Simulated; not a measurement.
# HBrF (doublet): correlated methods under varied settings at distance Br1–H2 along a hydrogen transfer = 1.816 Å

Aim: run HBrF (doublet) at one geometry under a spread of methods and options, and see what each costs and gives.

Method: the settings change from run to run; program: unnamed code, Gaussian basis.

11 further runs of the same task are left out: 10 that didn't finish, 1 set aside as unsound or not needed.

### 1 The system

The geometry derives from fragments relaxed apart (PBE0/def2-TZVP) and kept rigid, so it is no stationary point. A hydrogen atom is moved between rigid fragments. No spin-orbit coupling is included. The filled d shell of Br may be among the frozen orbitals whatever the setting's name suggests; the logs give the count.

3 atoms, charge 0, spin multiplicity 2.

Atoms are counted from 1 here; the program's logs count them from 0.

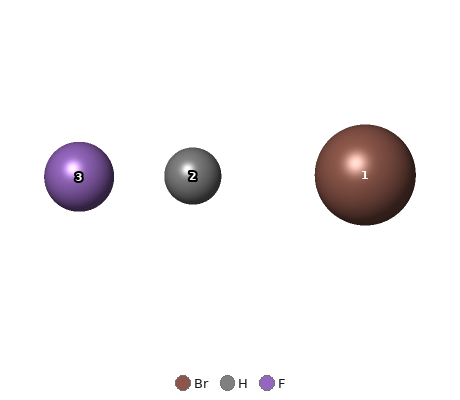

The geometry (bromine brown, hydrogen grey, fluorine purple); atoms are numbered from 1 in the order of the file.

### 2 MP2 on UHF/STO-3G

File in.yaml:

```yaml
crystal:
  periodic: [false, false, false]
  atoms:
    - {symbol: Br, position_ang: [0.000000, 0.000000, -1.609667]}
    - {symbol: H, position_ang: [0.000000, 0.000000, 0.206333]}
    - {symbol: F, position_ang: [0.000000, 0.000000, 1.403333]}
basis:
  gaussian: {orbitals: STO-3G}
magnetization: {spin_polarized: true, initial_magnetization: 1}
correlation: {method: mp2, electrons: outside_noble_gas}
```

Run with:

```console
> dft run in.yaml --threads 1 --pin off --events-out ev --progress --plain --max-ram 2393MiB
```

What it wrote:

```text
Functional definition: HF
  name "HF"
  cite "Fock, Z. Phys. 61, 126 (1930) doi:10.1007/BF01340294"
  parent pbe
  exchange = exact_x
  correlation = 0
251 factors; integrals over basis functions are off by at most 1.4e-5 eV
mean field evaluation 1: about -71921.3086 eV, gradient 1.4e1 eV
mean field evaluation 2: about -71921.3299 eV, gradient 1.4e1 eV
mean field evaluation 4: about -71923.7141 eV, gradient 4.5e-1 eV
mean field evaluation 8: about -71923.7223 eV, gradient 9.7e-4 eV
mean field evaluation 16: about -71923.7176 eV, gradient 3.0e-1 eV
mean field evaluation 32: about -71923.5340 eV, gradient 4.6e-2 eV
mean field evaluation 64: about -71923.4987 eV, gradient 1.7e0 eV
mean field -71924.43493122 eV, -2643.1742315892 hartree, gradient 1.5e-6 eV, S^2 0.877442; 8 other end points of the search recorded, 0 dependent functions left out
15 core orbitals not correlated: weight in the atoms' cores, before any rotation towards them, 1.000 or more for the frozen orbitals, at most 0.000 for the correlated occupied ones
reference -71924.43493122 eV, -2643.1742315892 hartree; 8, 7 occupied and 1, 2 virtual orbitals, 251 factors
second order -0.45997769 eV of doubles, -0.00000000 eV of singles
Total energy: -71924.89490890 eV, -2643.1911354574 hartree
```

Wall time 2 s (1 thread of Intel Xeon Platinum 8259CL at 2.50GHz, shared host).

From the report: ⟨S²⟩ of the determinant 0.877 (pure doublet: 0.75).

### 3 HF/cc-pVDZ

File in.yaml:

```yaml
crystal:
  periodic: [false, false, false]
  atoms:
    - {symbol: Br, position_ang: [0.000000, 0.000000, -1.609667]}
    - {symbol: H, position_ang: [0.000000, 0.000000, 0.206333]}
    - {symbol: F, position_ang: [0.000000, 0.000000, 1.403333]}
basis:
  gaussian: {orbitals: cc-pVDZ}
magnetization: {spin_polarized: false, initial_magnetization: 1}
hamiltonian: {xc: hf}
accuracy: high
output: {orbitals: {seedname: orbitals}}
```

Same command.

What it wrote:

```text
Functional definition: HF
  name "HF"
  cite "Fock, Z. Phys. 61, 126 (1930) doi:10.1007/BF01340294"
  parent pbe
  exchange = exact_x
  correlation = 0
808 factors; integrals over basis functions are off by at most 4.6e-9 eV
mean field evaluation 1: about -72715.4925 eV, gradient 3.1e1 eV
mean field evaluation 2: about -72715.4998 eV, gradient 3.1e1 eV
mean field evaluation 4: about -72716.8307 eV, gradient 1.7e1 eV
mean field evaluation 8: about -72717.5533 eV, gradient 2.6e-1 eV
mean field evaluation 16: about -72717.5574 eV, gradient 3.0e-6 eV
mean field evaluation 32: about -72717.4429 eV, gradient 5.4e-1 eV
mean field evaluation 64: about -72716.2141 eV, gradient 2.2e1 eV
mean field evaluation 96: about -72716.8191 eV, gradient 1.7e1 eV
mean field -72717.55744963 eV, -2672.3209465430 hartree, gradient 4.6e-8 eV, S^2 0.750000; 4 other end points of the search recorded, 0 dependent functions left out
reference -72717.55744963 eV, -2672.3209465430 hartree; 23, 22 occupied and 23, 24 virtual orbitals, 808 factors
Total energy: -72717.55744963 eV, -2672.3209465430 hartree
```

Run time: 5 s. Hardware: 1 thread of Intel Xeon Platinum 8259CL at 2.50GHz, shared host.

### 4 CCSD(T) on UHF/def2-SVPD

File in.yaml:

```yaml
crystal:
  periodic: [false, false, false]
  atoms:
    - {symbol: Br, position_ang: [0.000000, 0.000000, -1.609667]}
    - {symbol: H, position_ang: [0.000000, 0.000000, 0.206333]}
    - {symbol: F, position_ang: [0.000000, 0.000000, 1.403333]}
basis:
  gaussian: {orbitals: def2-SVPD}
magnetization: {spin_polarized: true, initial_magnetization: 1}
correlation: {method: ccsd_t, electrons: outside_noble_gas}
scf: {lower_state_search: off}
```

Same command.

What it wrote:

```text
Functional definition: HF
  name "HF"
  cite "Fock, Z. Phys. 61, 126 (1930) doi:10.1007/BF01340294"
  parent pbe
  exchange = exact_x
  correlation = 0
these checks for a lower state are left out or cut short: stability, starts, cluster_reference, orbital_swaps, neighbouring_geometries, increment
693 factors; integrals over basis functions are off by at most 1.2e-3 eV
mean field evaluation 1: about -72705.7954 eV, gradient 2.2e1 eV
mean field evaluation 2: about -72705.7973 eV, gradient 2.2e1 eV
mean field evaluation 4: about -72707.9865 eV, gradient 1.6e0 eV
mean field evaluation 8: about -72708.0183 eV, gradient 3.0e-1 eV
mean field evaluation 16: about -72708.0200 eV, gradient 3.2e-6 eV
mean field -72708.01997914 eV, -2671.9704509673 hartree, gradient 3.2e-6 eV, S^2 0.757430; 0 other end points of the search recorded, 0 dependent functions left out
15 core orbitals not correlated: weight in the atoms' cores, before any rotation towards them, 1.000 or more for the frozen orbitals, at most 0.000 for the correlated occupied ones
reference -72708.01997914 eV, -2671.9704509673 hartree; 8, 7 occupied and 49, 50 virtual orbitals, 693 factors
second order -9.13718401 eV of doubles, -0.00000000 eV of singles
cycle   1  -9.26625429 eV  change   -1.3e-1 eV  update   8.4e-2
cycle   2  -9.49378467 eV  change   -2.3e-1 eV  update   2.6e-2
cycle   3  -9.56132990 eV  change   -6.8e-2 eV  update   1.5e-2
cycle   4  -9.56369187 eV  change   -2.4e-3 eV  update   3.8e-3
cycle   5  -9.56220087 eV  change    1.5e-3 eV  update   3.5e-3
cycle   6  -9.56224658 eV  change   -4.6e-5 eV  update   2.2e-3
cycle   7  -9.56261223 eV  change   -3.7e-4 eV  update   1.4e-3
cycle   8  -9.56266977 eV  change   -5.8e-5 eV  update   4.7e-4
cycle   9  -9.56274651 eV  change   -7.7e-5 eV  update   1.5e-4
cycle  10  -9.56274499 eV  change    1.5e-6 eV  update   4.3e-5
cycle  11  -9.56273242 eV  change    1.3e-5 eV  update   1.7e-5
perturbative correction -0.22428712 eV, -0.0082423995 hartree
Total energy: -72717.80699867 eV, -2672.3301173012 hartree
Checks for a lower state left out: stability, starts, cluster_reference, orbital_swaps, neighbouring_geometries, increment
```

Run time: 5.5 s. Hardware: 1 thread of Intel Xeon Platinum 8259CL at 2.50GHz, shared host.

From the report: ⟨S²⟩ of the determinant 0.757 (pure doublet: 0.75); correlation -9.7870 eV; T1 0.016; largest double amplitude 0.03.

### 5 MP2 on UHF/6-31G*

in.yaml: that of step 4 with these lines changed.

```diff
@@ -7,5 +7,4 @@
 basis:
-  gaussian: {orbitals: def2-SVPD}
+  gaussian: {orbitals: "6-31G*"}
 magnetization: {spin_polarized: true, initial_magnetization: 1}
-correlation: {method: ccsd_t, electrons: outside_noble_gas}
-scf: {lower_state_search: off}
+correlation: {method: mp2, electrons: valence}
```

Same command.

What it wrote:

```text
Functional definition: HF
  name "HF"
  cite "Fock, Z. Phys. 61, 126 (1930) doi:10.1007/BF01340294"
  parent pbe
  exchange = exact_x
  correlation = 0
488 factors; integrals over basis functions are off by at most 8.4e-4 eV
mean field evaluation 1: about -72707.4411 eV, gradient 2.2e1 eV
mean field evaluation 2: about -72707.4428 eV, gradient 2.2e1 eV
mean field evaluation 4: about -72709.5356 eV, gradient 1.7e0 eV
mean field evaluation 8: about -72709.5708 eV, gradient 3.4e-3 eV
mean field evaluation 16: about -72709.3268 eV, gradient 2.1e-1 eV
mean field evaluation 32: about -72709.5305 eV, gradient 1.8e0 eV
mean field -72709.57083772 eV, -2672.0274439691 hartree, gradient 2.6e-6 eV, S^2 0.756624; 8 other end points of the search recorded, 0 dependent functions left out
10 core orbitals not correlated: weight in the atoms' cores, before any rotation towards them, 1.000 or more for the frozen orbitals, at most 0.000 for the correlated occupied ones
reference -72709.57083772 eV, -2672.0274439691 hartree; 13, 12 occupied and 29, 30 virtual orbitals, 488 factors
second order -11.78992785 eV of doubles, -0.00000000 eV of singles
Total energy: -72721.36076557 eV, -2672.4607158259 hartree
```

It took 4.7 s on 1 thread of Intel Xeon Platinum 8259CL at 2.50GHz, shared host.

From the report: ⟨S²⟩ of the determinant 0.757 (pure doublet: 0.75).

### 6 CCSD on ROHF/cc-pVDZ

in.yaml: that of step 5 with these lines changed.

```diff
@@ -7,4 +7,4 @@
 basis:
-  gaussian: {orbitals: "6-31G*"}
-magnetization: {spin_polarized: true, initial_magnetization: 1}
-correlation: {method: mp2, electrons: valence}
+  gaussian: {orbitals: cc-pVDZ}
+magnetization: {spin_polarized: false, initial_magnetization: 1}
+correlation: {method: ccsd, electrons: all}
```

The command is unchanged.

What it wrote:

```text
Functional definition: HF
  name "HF"
  cite "Fock, Z. Phys. 61, 126 (1930) doi:10.1007/BF01340294"
  parent pbe
  exchange = exact_x
  correlation = 0
488 factors; integrals over basis functions are off by at most 1.9e-3 eV
mean field evaluation 1: about -72715.4974 eV, gradient 3.1e1 eV
mean field evaluation 2: about -72715.4999 eV, gradient 3.1e1 eV
mean field evaluation 4: about -72716.8312 eV, gradient 1.7e1 eV
mean field evaluation 8: about -72717.5537 eV, gradient 2.6e-1 eV
mean field evaluation 16: about -72717.5574 eV, gradient 3.0e-6 eV
mean field evaluation 32: about -72717.0549 eV, gradient 9.2e-2 eV
mean field evaluation 64: about -72717.5105 eV, gradient 9.2e-1 eV
mean field evaluation 96: about -72717.5574 eV, gradient 3.0e-6 eV
mean field evaluation 128: about -72716.2920 eV, gradient 2.4e1 eV
mean field evaluation 160: about -72715.7903 eV, gradient 3.0e0 eV
mean field evaluation 192: about -72715.3782 eV, gradient 4.1e-3 eV
mean field -72717.55741972 eV, -2672.3209454441 hartree, gradient 3.0e-6 eV, S^2 0.750000; 9 other end points of the search recorded, 0 dependent functions left out
mean field evaluation 224: about -72717.4899 eV, gradient 6.2e-1 eV
determinant -72717.55741972 eV, -2672.3209454441 hartree, with singles and doubles -72727.07176605 eV, -2672.6705912225 hartree
determinant -72717.05500340 eV, -2672.3024819849 hartree, with singles and doubles -72726.83646532 eV, -2672.6619440803 hartree
determinant -72715.97860766 eV, -2672.2629251708 hartree, with singles and doubles -72724.77332006 eV, -2672.5861248903 hartree
determinant -72715.37817057 eV, -2672.2408595149 hartree, with singles and doubles -72725.67035684 eV, -2672.6190903839 hartree
determinant -72717.55741972 eV, -2672.3209454441 hartree, with singles and doubles -72727.07258952 eV, -2672.6706214846 hartree
determinant -72717.05500340 eV, -2672.3024819849 hartree, with singles and doubles -72726.83713327 eV, -2672.6619686270 hartree
reference -72717.55741972 eV, -2672.3209454441 hartree; 23, 22 occupied and 23, 24 virtual orbitals, 488 factors
second order -9.05071044 eV of doubles, -0.06920512 eV of singles
cycle   1  -9.51516885 eV  change    9.5e-7 eV  update   1.7e-6
Total energy: -72727.07258857 eV, -2672.6706214497 hartree
```

Wall time 29 s (1 thread of Intel Xeon Platinum 8259CL at 2.50GHz, shared host).

From the report: correlation -9.5152 eV; T1 0.008; largest double amplitude 0.05.

(Continued in part 2 of 2.)
